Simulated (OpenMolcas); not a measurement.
# Run report: SiN$_{2}$H$_{6}$O, energy and gradient calculation (part 1 of 2)

- system: SiN$_{2}$H$_{6}$O
- method: M06-2X/def2-SVP, RKS (OpenMolcas 26.06)

The geometry comes from this level: PBE0-D4/def2-TZVP.

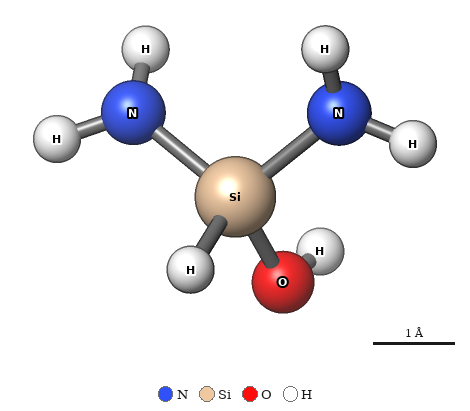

*The structure (ball-and-stick view, seen at a tilt).*

## Input file
```
&GATEWAY
BasLib = $CurrDir
Coord
10
bohr
N     -1.46548261     2.29696210    -0.26040426
Si     0.93031217     0.16194953     0.16459515
N     -0.46978591    -2.36177971     1.60135392
O      2.28033251    -0.22355460    -2.61575890
H     -1.17295301     3.84804931    -1.32318623
H     -2.67056096     2.65563212     1.16822869
H      3.10425310     0.86832915     1.78390146
H     -2.12310730    -3.07080495     0.98209067
H      0.57126421    -3.67154889     2.50445403
H      1.17314198    -0.59979907    -3.99979432
Basis = def2-SVP
Group = NoSym
&SEWARD
GridInput
Grid=UltraFine
End of Grid
&SCF
KSDFT = M062X
Thresholds = 1e-10 1e-07 1e-07 1e-05
PrOrbitals = 1 1
&ALASKA
```

Hardware: 1 thread of Intel Xeon (Granite Rapids), 64 GiB of memory available, shared host.

Run as:
```bash
export MOLCAS_MEM=1860
pymolcas mol.inp > mol.log
```

## What the program printed
```
--- Start Module: gateway ---

                                              &GATEWAY

                       available to each process: 1.9 GB of memory, 1 thread

 Basis Set     1 Label: N.DEF2-SVP
 Basis set is read from library:.
 basistype.tbl is not found

 Basis Set     2 Label: SI.DEF2-SVP
 Basis set is read from library:.
 basistype.tbl is not found

 Basis Set     3 Label: N.DEF2-SVP
 Basis set is read from library:.
 basistype.tbl is not found

 Basis Set     4 Label: O.DEF2-SVP
 Basis set is read from library:.
 basistype.tbl is not found

 Basis Set     5 Label: H.DEF2-SVP
 Basis set is read from library:.
 basistype.tbl is not found

++    Symmetry information:
      ---------------------

                    Character Table for C1

                             E
                    a        1  x, y, xy, Rz, z, xz, Ry, yz, Rx, I
--

++    Basis set information:
      ----------------------

      Basis set label: N.DEF2-SVP.........

      Electronic valence basis set:
      ------------------
      Associated Effective Charge   7.000000 au
      Associated Actual Charge      7.000000 au
      Nuclear Model: Point charge

      Shell  nPrim  nBasis  Cartesian Spherical Contaminant
         s       7       3        X
         p       4       2        X
         d       1       1                 X

      Basis set label: SI.DEF2-SVP.........

      Electronic valence basis set:
      ------------------
      Associated Effective Charge  14.000000 au
      Associated Actual Charge     14.000000 au
      Nuclear Model: Point charge

      Shell  nPrim  nBasis  Cartesian Spherical Contaminant
         s      10       4        X
         p       7       3        X
         d       1       1                 X

      Basis set label: N.DEF2-SVP.........

      Electronic valence basis set:
      ------------------
      Associated Effective Charge   7.000000 au
      Associated Actual Charge      7.000000 au
      Nuclear Model: Point charge

      Shell  nPrim  nBasis  Cartesian Spherical Contaminant
         s       7       3        X
         p       4       2        X
         d       1       1                 X

      Basis set label: O.DEF2-SVP.........

      Electronic valence basis set:
      ------------------
      Associated Effective Charge   8.000000 au
      Associated Actual Charge      8.000000 au
      Nuclear Model: Point charge

      Shell  nPrim  nBasis  Cartesian Spherical Contaminant
         s       7       3        X
         p       4       2        X
         d       1       1                 X

      Basis set label: H.DEF2-SVP.........

      Electronic valence basis set:
      ------------------
      Associated Effective Charge   1.000000 au
      Associated Actual Charge      1.000000 au
      Nuclear Model: Point charge

      Shell  nPrim  nBasis  Cartesian Spherical Contaminant
         s       4       2        X
         p       1       1        X
--

++    Molecular structure info:
      -------------------------

                    ************************************************
                    **** Cartesian Coordinates / bohr, angstrom ****
                    ************************************************

     Center  Label                x              y              z                     x              y              z
        1      N1              -1.465483       2.296962      -0.260404             -0.775500       1.215500      -0.137800
        2      SI2              0.930312       0.161950       0.164595              0.492300       0.085700       0.087100
        3      N3              -0.469786      -2.361780       1.601354             -0.248600      -1.249800       0.847400
        4      O4               2.280333      -0.223555      -2.615759              1.206700      -0.118300      -1.384200
        5      H5              -1.172953       3.848049      -1.323186             -0.620700       2.036300      -0.700200
        6      H6              -2.670561       2.655632       1.168229             -1.413200       1.405300       0.618200
        7      H7               3.104253       0.868329       1.783901              1.642700       0.459500       0.944000
        8      H8              -2.123107      -3.070805       0.982091             -1.123500      -1.625000       0.519700
        9      H9               0.571264      -3.671549       2.504454              0.302300      -1.942900       1.325300
       10      H10              1.173142      -0.599799      -3.999794              0.620800      -0.317400      -2.116600

                    ***************************************
                    *    InterNuclear Distances / bohr    *
                    ***************************************

               1 N1            2 SI2           3 N3            4 O4            5 H5            6 H6
    1 N1       0.000000
    2 SI2      3.237088        0.000000
    3 N3       5.114825        3.223935        0.000000
    4 O4       5.092331        3.114729        5.469844        0.000000
    5 H5       1.902880        4.497171        6.899953        5.493076        0.000000
    6 H6       1.903116        4.493553        5.495947        6.864374        3.141948        0.000000
    7 H7       5.206022        2.801275        4.820859        4.607393        6.068543        6.076346
    8 H8       5.548800        4.521324        1.902544        6.359374        7.354430        5.755557
    9 H9       6.885921        4.505504        1.901281        6.405167        8.616117        7.233820
   10 H10      5.416327        4.240444        6.097266        1.811901        5.696644        7.216671

               7 H7            8 H8            9 H9           10 H10
    7 H7       0.000000
    8 H8       6.594314        0.000000
    9 H9       5.248402        3.152479        0.000000
   10 H10      6.271820        6.464542        7.218251        0.000000

                    *******************************************
                    *    InterNuclear Distances / angstrom    *
                    *******************************************

               1 N1            2 SI2           3 N3            4 O4            5 H5            6 H6
    1 N1       0.000000
    2 SI2      1.712993        0.000000
    3 N3       2.706649        1.706033        0.000000
    4 O4       2.694745        1.648244        2.894517        0.000000
    5 H5       1.006960        2.379801        3.651298        2.906811        0.000000
    6 H6       1.007086        2.377886        2.908330        3.632470        1.662647        0.000000
    7 H7       2.754908        1.482371        2.551089        2.438127        3.211335        3.215464
    8 H8       2.936299        2.392582        1.006783        3.365236        3.891797        3.045710
    9 H9       3.643872        2.384210        1.006115        3.389468        4.559453        3.827973
   10 H10      2.866197        2.243946        3.226534        0.958817        3.014534        3.818898

               7 H7            8 H8            9 H9           10 H10
    7 H7       0.000000
    8 H8       3.489561        0.000000
    9 H9       2.777335        1.668220        0.000000
   10 H10      3.318904        3.420888        3.819734        0.000000

                    **************************************
                    *    Valence Bond Angles / degree    *
                    **************************************
                          Atom centers                 Phi
                      5 H5       1 N1       6 H6       111.28
                      8 H8       3 N3       9 H9       111.94
--

            Nuclear Potential Energy            186.61583775 au

--- Stop Module: gateway /rc=_RC_ALL_IS_WELL_ ---

--- Start Module: seward ---

                                              &SEWARD

                       available to each process: 1.9 GB of memory, 1 thread

               SEWARD will generate:
                  Multipole Moment integrals up to order  2
                  Kinetic Energy integrals
                  Nuclear Attraction integrals (point charge)
                  One-Electron Hamiltonian integrals
                  Velocity integrals
                  Orbital angular momentum around (  0.4393   0.0010  -0.2221 )
                  Velocity quadrupole around (  0.4393   0.0010  -0.2221 )
                  Two-Electron Repulsion integrals

                   Integrals are discarded if absolute value <: 1.00E-14
                   Integral cutoff threshold is set to       <: 1.00E-16

            Nuclear Potential Energy            186.61583775 au

      Basis set specifications :
      Symmetry species         a
      Basis functions           90

--- Stop Module: seward /rc=_RC_ALL_IS_WELL_ ---
--- Module seward spent 1 second ---

--- Start Module: scf ---

                                                &SCF

                       available to each process: 1.9 GB of memory, 1 thread

 ###############################################################################
 ###     Minimized-density-differences option turned off!                    ###
 ###############################################################################
++    Input section:
      --------------

      Header of the integral files:

      Cartesian coordinates in angstrom:
      -----------------------------------------------------
      No.  Label        X            Y            Z
      -----------------------------------------------------
       1   N1        -0.77550000   1.21550000  -0.13780000
       2   SI2        0.49230000   0.08570000   0.08710000
       3   N3        -0.24860000  -1.24980000   0.84740000
       4   O4         1.20670000  -0.11830000  -1.38420000
       5   H5        -0.62070000   2.03630000  -0.70020000
       6   H6        -1.41320000   1.40530000   0.61820000
       7   H7         1.64270000   0.45950000   0.94400000
       8   H8        -1.12350000  -1.62500000   0.51970000
       9   H9         0.30230000  -1.94290000   1.32530000
      10   H10        0.62080000  -0.31740000  -2.11660000
      -----------------------------------------------------
      Nuclear repulsion energy =  186.61583775
--

++    Orbital specifications:
      -----------------------

      Symmetry species               1
                                     a
      Frozen orbitals                0
      Occupied orbitals             21
      Secondary orbitals            69
      Deleted orbitals               0
      Total number of orbitals      90
      Number of basis functions     90
--

      Molecular charge                           0.000

      Numerical integration parameters
      --------------------------------
      Radial quadrature type:                         MHL
      Size of radial grid:                            99
      Lebedev angular grid:                           41
      Angular grid pruned with the crowding factor:  1.00E+10
                                 and fading factor:  1.00E+01
      Screening threshold for integral computation:   1.00E-11
      Radial quadrature accuracy:                     1.00E-25
      Maximum batch size:                             128
      AO values are stored on disk
      The same grid will be used for all iterations.

      DFT functional specifications
      -----------------------------
      Using Libxc version: 6.2.2
      Please cite the following reference:
      S. Lehtola, C. Steigemann, M. J.T. Oliveira, and M. A.L. Marques.,  SoftwareX 7, 1–5 (2018) doi:10.1016/j.softx.2017.11.002
```

The OpenMolcas run behind this (10 atoms in its input) took 31 s of wall time on one thread of Intel Xeon 6975P-C (Granite Rapids). The machine was shared with other jobs, which can slow a run.
